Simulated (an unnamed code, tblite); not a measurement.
# (Cl2Ga-mu-NMe2)2 (C₄H₁₂Cl₄Ga₂N₂): which spin state is lowest

Is the singlet the ground state of (Cl2Ga-mu-NMe2)2 (C₄H₁₂Cl₄Ga₂N₂)? Other spin states are computed and compared level by level.

The runs use the unnamed code, Gaussian basis; as each input shows.

Plan: triplet, at the geometry of the singlet (GFN1-xTB, GFN2-xTB, PBE0-D4/def2-TZVP, PBE-D4/def2-TZVP, r2SCAN-D4/def2-TZVP); the singlet's energies come from earlier runs.

## 1. The geometry

The singlet was relaxed beforehand with r2SCAN-D4/def2-SVP.

24 atoms, charge 0, spin multiplicity 1.

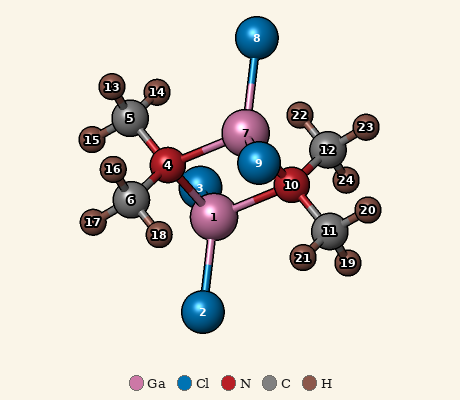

The geometry (gallium pink, chlorine blue, nitrogen red, carbon grey, hydrogen brown); atoms are numbered from 1 in the order of the file.

## 2. Triplet at the fixed geometry, GFN1-xTB

Tight binding, by tblite at 300 K electronic temperature and without a spin-polarisation term:

```python
tblite.interface.Calculator('GFN1-xTB', numbers, positions, charge=0, uhf=2).singlepoint()
```

Energy -1117.3098 eV.

## 3. Triplet at the fixed geometry, GFN2-xTB

Tight binding, by tblite at 300 K electronic temperature and without a spin-polarisation term:

```python
tblite.interface.Calculator('GFN2-xTB', numbers, positions, charge=0, uhf=2).singlepoint()
```

Energy -1123.4819 eV.

## 4. Triplet at the fixed geometry, PBE0-D4/def2-TZVP

in.yaml

```yaml
crystal:
  periodic: [false, false, false]
  atoms:
    - {symbol: Ga, position_ang: [0.269246, -0.046765, -1.394420]}
    - {symbol: Cl, position_ang: [-0.968768, -1.216928, -2.724791]}
    - {symbol: Cl, position_ang: [1.928164, 1.050093, -2.241150]}
    - {symbol: N, position_ang: [-0.841021, 1.116583, -0.199952]}
    - {symbol: C, position_ang: [-0.393630, 2.525254, -0.157378]}
    - {symbol: C, position_ang: [-2.291075, 1.048136, -0.480892]}
    - {symbol: Ga, position_ang: [-0.275275, 0.042041, 1.393396]}
    - {symbol: Cl, position_ang: [0.956558, 1.208634, 2.732693]}
    - {symbol: Cl, position_ang: [-1.937089, -1.058350, 2.229666]}
    - {symbol: N, position_ang: [0.840036, -1.117353, 0.199786]}
    - {symbol: C, position_ang: [0.400438, -2.528503, 0.158786]}
    - {symbol: C, position_ang: [2.289755, -1.040594, 0.480413]}
    - {symbol: H, position_ang: [-0.931872, 3.072734, 0.634278]}
    - {symbol: H, position_ang: [0.682889, 2.581836, 0.051592]}
    - {symbol: H, position_ang: [-0.587384, 3.016573, -1.125476]}
    - {symbol: H, position_ang: [-2.857520, 1.572466, 0.306753]}
    - {symbol: H, position_ang: [-2.513884, 1.518516, -1.453147]}
    - {symbol: H, position_ang: [-2.628324, 0.003710, -0.514735]}
    - {symbol: H, position_ang: [0.940724, -3.073598, -0.633127]}
    - {symbol: H, position_ang: [0.598378, -3.018002, 1.126974]}
    - {symbol: H, position_ang: [-0.676026, -2.591077, -0.048616]}
    - {symbol: H, position_ang: [2.621621, 0.005659, 0.511788]}
    - {symbol: H, position_ang: [2.515228, -1.507438, 1.453742]}
    - {symbol: H, position_ang: [2.858852, -1.563615, -0.306182]}
basis:
  gaussian: {orbitals: def2-TZVP, fitting: {mean_field: def2-universal-jkfit}}
magnetization: {spin_polarized: true, initial_magnetization: 2}
hamiltonian: {xc: pbe0, dispersion: d4}
scf: {omitted_lower_state_checks: [starts]}
output: {orbitals: {seedname: orbitals}}
```

Started as:

```sh
> dft run in.yaml --threads 2 --pin off --events-out ev --progress --plain --max-ram 32768MiB --backend cuda --devices 0, --max-vram 18GiB
```

Standard output:

```text
Functional definition: PBE0
  name "PBE0"
  cite "Adamo & Barone, J. Chem. Phys. 110, 6158 (1999) doi:10.1063/1.478522"
  cite "Perdew, Burke & Ernzerhof, Phys. Rev. Lett. 77, 3865 (1996) doi:10.1103/PhysRevLett.77.3865"
  parent pbe
  parameter a = 0.25
  parameter kappa = 0.804
  parameter beta = 0.06672455060314922
  exchange = (1 - a)*pbe_x(kappa = kappa, mu = beta*pi^2/3) + a*exact_x
  correlation = pbe_c(beta = beta)
these checks for a lower state are left out or cut short: starts
1714 factors; integrals over basis functions are off by at most 3.9e-1 eV
mean field evaluation 1: about -162118.6757 eV, gradient 6.6e1 eV
mean field evaluation 2: about -162072.7914 eV, gradient 1.2e2 eV
mean field evaluation 4: about -162136.8129 eV, gradient 1.9e1 eV
mean field evaluation 8: about -162138.4986 eV, gradient 4.8e-1 eV
mean field evaluation 16: about -162138.5013 eV, gradient 1.5e-3 eV
mean field evaluation 32: about -162138.5159 eV, gradient 4.2e-1 eV
mean field -162138.54179510 eV, -5958.4815095189 hartree, gradient 8.4e-6 eV, S^2 2.005809; 1 other end points of the search recorded, 0 dependent functions left out
reference -162138.54184051 eV, -5958.4815111877 hartree; 91, 89 occupied and 411, 413 virtual orbitals, 1714 factors
Total energy: -162139.56835537 eV, -5958.5192349132 hartree
Checks for a lower state left out: starts
```

It took 22 s on 1 × H100 (card shared with other runs) with 2 threads of AMD EPYC 7R13, shared host; peak host memory 1.2 GiB.

From the report: HOMO -2.27 eV, LUMO -6.89 eV (over both spins; with the spin held, an empty level of the minority spin lies below the top filled one); ⟨S²⟩ 2.006 (pure: 2.00); the next solution that the search met lies 0.041 eV higher.

## 5. Triplet at the fixed geometry, PBE-D4/def2-TZVP

start.molden holds the orbitals of an earlier run on this state, given as this run's starting guess.

in.yaml: that of step 4 with these lines changed.

```diff
@@ -28,5 +28,5 @@
 basis:
-  gaussian: {orbitals: def2-TZVP, fitting: {mean_field: def2-universal-jkfit}}
+  gaussian: {orbitals: def2-TZVP, fitting: {mean_field: def2-universal-jkfit}, initial_orbitals: start.molden}
 magnetization: {spin_polarized: true, initial_magnetization: 2}
-hamiltonian: {xc: pbe0, dispersion: d4}
+hamiltonian: {xc: pbe, dispersion: d4}
 scf: {omitted_lower_state_checks: [starts]}
```

Same command.

Standard output:

```text
Functional definition: PBE
  name "PBE"
  cite "Perdew, Burke & Ernzerhof, Phys. Rev. Lett. 77, 3865 (1996) doi:10.1103/PhysRevLett.77.3865"
  parent pbe
  parameter kappa = 0.804
  parameter beta = 0.06672455060314922
  exchange = pbe_x(kappa = kappa, mu = beta*pi^2/3)
  correlation = pbe_c(beta = beta)
these checks for a lower state are left out or cut short: starts
1714 factors; integrals over basis functions are off by at most 3.9e-1 eV
mean field evaluation 1: about -162131.5007 eV, gradient 1.6e1 eV
mean field evaluation 2: about -162131.9269 eV, gradient 7.2e-1 eV
mean field evaluation 4: about -162132.0556 eV, gradient 1.1e-1 eV
mean field evaluation 8: about -162132.0557 eV, gradient 1.6e-4 eV
mean field evaluation 16: about -162132.0557 eV, gradient 3.4e-5 eV
mean field -162132.05569104 eV, -5958.2431495912 hartree, gradient 8.0e-6 eV, S^2 2.002122; 0 other end points of the search recorded, 0 dependent functions left out
reference -162132.05575200 eV, -5958.2431518313 hartree; 91, 89 occupied and 411, 413 virtual orbitals, 1714 factors
Total energy: -162133.22138353 eV, -5958.2859880000 hartree
Checks for a lower state left out: starts
```

Run time: 17 s. Hardware: 1 × H100 (card shared with other runs) with 2 threads of AMD EPYC 7R13, shared host; peak host memory 1.1 GiB.

Report: HOMO -1.79 eV, LUMO -7.12 eV (over both spins; with the spin held, an empty level of the minority spin lies below the top filled one); ⟨S²⟩ 2.002 (pure: 2.00).

## 6. Triplet at the fixed geometry, r2SCAN-D4/def2-TZVP

in.yaml: that of step 5 with these lines changed.

```diff
@@ -30,3 +30,3 @@
 magnetization: {spin_polarized: true, initial_magnetization: 2}
-hamiltonian: {xc: pbe, dispersion: d4}
+hamiltonian: {xc: r2scan, dispersion: d4}
 scf: {omitted_lower_state_checks: [starts]}
```

The command is unchanged.

Standard output, shortened:

```text
Functional definition: r2SCAN
  name "r2SCAN"
  cite "Furness, Kaplan, Ning, Perdew & Sun, J. Phys. Chem. Lett. 11, 8208 (2020) doi:10.1021/acs.jpclett.0c02405"
  cite "Furness, Kaplan, Ning, Perdew & Sun, J. Phys. Chem. Lett. 11, 9248 (2020) doi:10.1021/acs.jpclett.0c03077"
  parent r2scan
[...]
1714 factors; integrals over basis functions are off by at most 3.9e-1 eV
[...]
mean field -162170.13501618 eV, -5959.6425389791 hartree, gradient 1.6e-6 eV, S^2 2.005323; 0 other end points of the search recorded, 0 dependent functions left out
reference -162170.13503546 eV, -5959.6425396877 hartree; 91, 89 occupied and 411, 413 virtual orbitals, 1714 factors
Total energy: -162170.45641179 eV, -5959.6543500498 hartree
Checks for a lower state left out: starts
```

Run time: 23 s. Hardware: 1 × H100 (card shared with other runs) with 2 threads of AMD EPYC 7R13, shared host; peak host memory 1.3 GiB.

Report: HOMO -1.66 eV, LUMO -7.29 eV (over both spins; with the spin held, an empty level of the minority spin lies below the top filled one); ⟨S²⟩ 2.005 (pure: 2.00).

## 7. Triplet less singlet, vertical

The singlet's energies are those of its earlier runs, whose logs aren't repeated here.

| level | triplet less singlet, vertical (kcal/mol) | time |
| --- | --- | --- |
| GFN1-xTB | +120.5 | – |
| GFN2-xTB | +116.7 | – |
| PBE-D4/def2-TZVP | +124.3 | 31 s |
| r2SCAN-D4/def2-TZVP | +134.3 | 35 s |
| PBE0-D4/def2-TZVP | +144.9 | 35 s |

Times add the two runs. Tight binding without a spin term can't rank spin states.

## 8. Summary of results

| quantity | value |
| --- | --- |
| triplet less singlet, vertical, functionals in def2-TZVP | +124.3 (PBE-D4) to +144.9 kcal/mol (PBE0-D4) |

**Reading.** All functionals put the triplet above the singlet, over a spread of 20.7 kcal/mol. The checks for a lower triplet were left out, so another state of that spin may lie lower. These are electronic energies, without zero-point motion, entropy or surroundings.
